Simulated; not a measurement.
**The cluster AlN2 (doublet): one molecule under many settings**

How do the results and run time of the cluster AlN2 (doublet) respond when the settings are drawn wide?

Computed with an electronic-structure code, Gaussian basis. Level: the settings change from run to run.

### Step 1. The relaxed structure

An earlier r2SCAN-D4 in a triple-zeta def2 set relaxation fixed the geometry.

3 atoms, charge 0, spin multiplicity 2.

Atoms are counted from 1 here; the program's logs count them from 0.

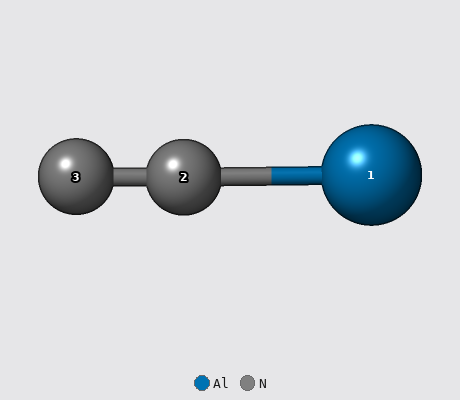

The structure; aluminium blue, nitrogen grey; atoms are numbered from 1 in the order of the file.

As a file:

```xyz
3

Al   -1.66322   -0.28759   -0.15655
N     0.27540    0.05525    0.02375
N     1.38783    0.23234    0.13278
```

### Step 2. CAM-B3LYP/6-31++G**

Set apart from the defaults: multiplicity 4, D4 dispersion.

Input file in.yaml:

```yaml
crystal:
  periodic: [false, false, false]
  atoms:
    - {symbol: Al, position_ang: [-1.663217, -0.287592, -0.156546]}
    - {symbol: N, position_ang: [0.275395, 0.055250, 0.023754]}
    - {symbol: N, position_ang: [1.387832, 0.232342, 0.132782]}
basis:
  gaussian: {orbitals: "6-31++G**"}
magnetization: {spin_polarized: true, initial_magnetization: 3}
hamiltonian: {xc: {name: CAM-B3LYP}, dispersion: d4}
output: {forces: true}
```

The run is started by

```console
$ dft run in.yaml --threads 4 --pin off --events-out ev --progress --plain --max-ram 3916MiB
```

Log, shortened:

```text
Functional definition: CAM-B3LYP
  name "CAM-B3LYP"
  cite "Yanai, Tew & Handy, Chem. Phys. Lett. 393, 51 (2004) doi:10.1016/j.cplett.2004.06.011"
  cite "Iikura, Tsuneda, Yanai & Hirao, J. Chem. Phys. 115, 3540 (2001) doi:10.1063/1.1383587"
  cite "Becke, Phys. Rev. A 38, 3098 (1988) doi:10.1103/PhysRevA.38.3098"
  cite "Lee, Yang & Parr, Phys. Rev. B 37, 785 (1988) doi:10.1103/PhysRevB.37.785"
  cite "Vosko, Wilk & Nusair, Can. J. Phys. 58, 1200 (1980) doi:10.1139/p80-159"
[...]
  # Exact exchange under (alpha + beta erf(omega r))/r, Becke's under what is left of 1/r.
[...]
533 factors; integrals over basis functions are off by at most 5.9e-4 eV
162 factors; integrals over basis functions are off by at most 4.0e-5 eV
[...]
mean field -9571.53677476 eV, -351.7474886517 hartree, gradient 4.7e-5 eV, S^2 3.762804; 2 other end points of the search recorded, 0 dependent functions left out
[...]
reference -9571.53687748 eV, -351.7474924269 hartree; 15, 12 occupied and 46, 49 virtual orbitals, 533 factors
Total energy: -9571.58788224 eV, -351.7493668170 hartree
Atom 0 at    -1.663217    -0.287592    -0.156546 Å, force     1.808520     0.335942     0.163637 eV/Å
Atom 1 at     0.275395     0.055250     0.023754 Å, force    -1.666638    -0.341422    -0.141777 eV/Å
Atom 2 at     1.387832     0.232342     0.132782 Å, force    -0.141882     0.005481    -0.021859 eV/Å
Dipole moment:    -0.351133    -0.062681    -0.032492 e Å
```

It took 0.9 s on 4 threads of Arm Neoverse V2, shared host.

Largest force 1.847 eV/Å, dipole 1.72 D, ⟨S²⟩ 3.763.

### Step 3. rPW86-PBE/def2-mTZVPP

Options: charge +1, multiplicity 1.

Input file in.yaml:

```yaml
crystal:
  periodic: [false, false, false]
  atoms:
    - {symbol: Al, position_ang: [-1.663217, -0.287592, -0.156546]}
    - {symbol: N, position_ang: [0.275395, 0.055250, 0.023754]}
    - {symbol: N, position_ang: [1.387832, 0.232342, 0.132782]}
basis:
  gaussian: {orbitals: def2-mTZVPP}
total_charge: 1
hamiltonian: {xc: {name: rPW86-PBE}}
scf: {omitted_lower_state_checks: [starts]}
output: {forces: true}
```

The command is unchanged.

Log, shortened:

```text
Functional definition: rPW86-PBE
  name "rPW86-PBE"
  cite "Murray, Lee & Langreth, J. Chem. Theory Comput. 5, 2754 (2009) doi:10.1021/ct900365q"
  cite "Perdew, Burke & Ernzerhof, Phys. Rev. Lett. 77, 3865 (1996) doi:10.1103/PhysRevLett.77.3865"
  parent pbe
[...]
539 factors; their error is unknown
[...]
mean field -9583.30720636 eV, -352.1800440350 hartree, gradient 2.3e-5 eV, S^2 0.000000; 0 other end points of the search recorded, 0 dependent functions left out
[...]
reference -9583.30728690 eV, -352.1800469945 hartree; 13, 13 occupied and 57, 57 virtual orbitals, 539 factors
Total energy: -9583.30728690 eV, -352.1800469945 hartree
Atom 0 at    -1.663217    -0.287592    -0.156546 Å, force    -3.000609    -0.539794    -0.276481 eV/Å
Atom 1 at     0.275395     0.055250     0.023754 Å, force     6.396658     1.096346     0.604809 eV/Å
Atom 2 at     1.387832     0.232342     0.132782 Å, force    -3.396049    -0.556552    -0.328328 eV/Å
Dipole moment:    -0.276082    -0.044111    -0.027013 e Å
Checks for a lower state left out: starts
```

Run time: 0.7 s. Hardware: 4 threads of Arm Neoverse V2, shared host.

Largest force 6.518 eV/Å.

### Step 4. r2SCAN50/aug-cc-pVDZ

Set apart from the defaults: a point charge of 0.50 e beside it, D3(BJ) dispersion.

in.yaml: that of step 3 with these lines changed.

```diff
@@ -7,5 +7,5 @@
 basis:
-  gaussian: {orbitals: def2-mTZVPP}
-total_charge: 1
-hamiltonian: {xc: {name: rPW86-PBE}}
+  gaussian: {orbitals: aug-cc-pVDZ, point_charges: [{charge: 0.50, position_ang: [5.499, -0.160, -0.535]}]}
+magnetization: {spin_polarized: true, initial_magnetization: 1}
+hamiltonian: {xc: {name: r2SCAN50}, dispersion: d3bj}
 scf: {omitted_lower_state_checks: [starts]}
```

The command is unchanged.

Log, shortened:

```text
Warning: the engine holds no damping parameters fitted to this dispersion correction and functional, so the run takes those fitted to r2scan50 beside the three-body term, which d3bj leaves out (hamiltonian.dispersion, under Limitations)
Functional definition: r2SCAN50
  name "r2SCAN50"
  cite "Bursch, Neugebauer, Ehlert & Grimme, J. Chem. Phys. 156, 134105 (2022) doi:10.1063/5.0086040"
  cite "Furness, Kaplan, Ning, Perdew & Sun, J. Phys. Chem. Lett. 11, 8208 (2020) doi:10.1021/acs.jpclett.0c02405"
  cite "Furness, Kaplan, Ning, Perdew & Sun, J. Phys. Chem. Lett. 11, 9248 (2020) doi:10.1021/acs.jpclett.0c03077"
  parent r2scan
[...]
735 factors; integrals over basis functions are off by at most 6.8e-4 eV
[...]
mean field -9572.24316614 eV, -351.7734480562 hartree, gradient 5.3e-6 eV, S^2 0.766342; 0 other end points of the search recorded, 0 dependent functions left out
[...]
reference -9572.24317989 eV, -351.7734485614 hartree; 14, 13 occupied and 59, 60 virtual orbitals, 735 factors
Total energy: -9572.26280401 eV, -351.7741697348 hartree
Atom 0 at    -1.663217    -0.287592    -0.156546 Å, force     0.011263     0.011966     0.006774 eV/Å
Atom 1 at     0.275395     0.055250     0.023754 Å, force    -0.214754    -0.050531    -0.026373 eV/Å
Atom 2 at     1.387832     0.232342     0.132782 Å, force     0.262419     0.029907     0.007235 eV/Å
Dipole moment:    -0.432117    -0.056141    -0.026186 e Å
Checks for a lower state left out: starts
```

It took 8 s on 4 threads of Arm Neoverse V2, shared host.

Largest force 0.264 eV/Å, dipole 2.10 D, ⟨S²⟩ 0.766.

### Step 5. HSE06/STO-3G

This run has atoms shaken by 0.03 Å, D3(BJ) with three-body dispersion.

Input file in.yaml:

```yaml
crystal:
  periodic: [false, false, false]
  atoms:
    - {symbol: Al, position_ang: [-1.698938, -0.256475, -0.150159]}
    - {symbol: N, position_ang: [0.313600, 0.061461, 0.032941]}
    - {symbol: N, position_ang: [1.334831, 0.241651, 0.071783]}
basis:
  gaussian: {orbitals: STO-3G}
magnetization: {spin_polarized: true, initial_magnetization: 1}
hamiltonian: {xc: {name: HSE06}, dispersion: d3bjatm}
```

The command is unchanged.

Log, shortened:

```text
Functional definition: HSE06
  name "HSE06"
  cite "Heyd, Scuseria & Ernzerhof, J. Chem. Phys. 118, 8207 (2003) doi:10.1063/1.1564060"
  cite "Krukau, Vydrov, Izmaylov & Scuseria, J. Chem. Phys. 125, 224106 (2006) doi:10.1063/1.2404663"
  cite "Heyd & Scuseria, J. Chem. Phys. 120, 7274 (2004) doi:10.1063/1.1668634"
  cite "Ernzerhof & Perdew, J. Chem. Phys. 109, 3313 (1998) doi:10.1063/1.476928"
  cite "Perdew, Burke & Ernzerhof, Phys. Rev. Lett. 77, 3865 (1996) doi:10.1103/PhysRevLett.77.3865"
  parent pbe
[...]
  # The whole range is PBE's own exchange, as in plane waves. The composition of these papers is wPBEh.
[...]
229 factors; integrals over basis functions are off by at most 3.2e-5 eV
36 factors; integrals over basis functions are off by at most 1.9e-7 eV
[...]
mean field -9446.44760147 eV, -347.1505463217 hartree, gradient 3.0e-6 eV, S^2 0.751233; 4 other end points of the search recorded, 0 dependent functions left out
reference -9446.44761681 eV, -347.1505468854 hartree; 14, 13 occupied and 5, 6 virtual orbitals, 229 factors
Total energy: -9446.48821801 eV, -347.1520389522 hartree
```

Wall time 1.1 s (4 threads of Arm Neoverse V2, shared host).

⟨S²⟩ 0.751.

### Step 6. The runs in one table

```csv
level,charge,multiplicity,geometry,functions,energy (eV),time
CAM-B3LYP/6-31++G**,0,4,relaxed,61,-9571.588,0.9 s
rPW86-PBE/def2-mTZVPP,1,1,relaxed,70,-9583.307,0.7 s
r2SCAN50/aug-cc-pVDZ,0,2,"relaxed, point charge",73,-9572.263,8 s
HSE06/STO-3G,0,2,shaken,19,-9446.488,1.1 s
```

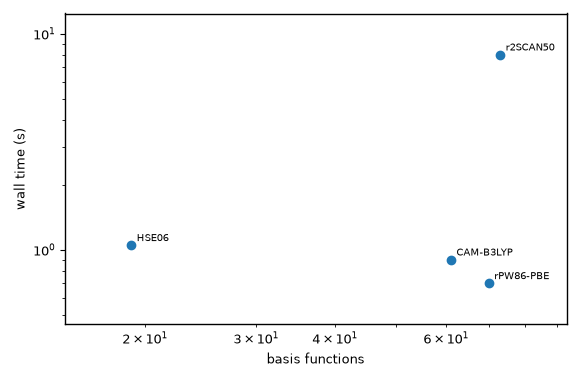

Wall time against the number of basis functions (shared host).

### Step 7. Results

| quantity | value |
| --- | --- |
| runs | 4 |
| quickest | rPW86-PBE/def2-mTZVPP, 0.7 s |
| slowest | r2SCAN50/aug-cc-pVDZ, 8 s |

The runs differ in state or geometry as well as level, so their energies can't be set against each other. r2SCAN50/aug-cc-pVDZ took 11 times as long as rPW86-PBE/def2-mTZVPP. The jobs differ in tasks and options as well as level.
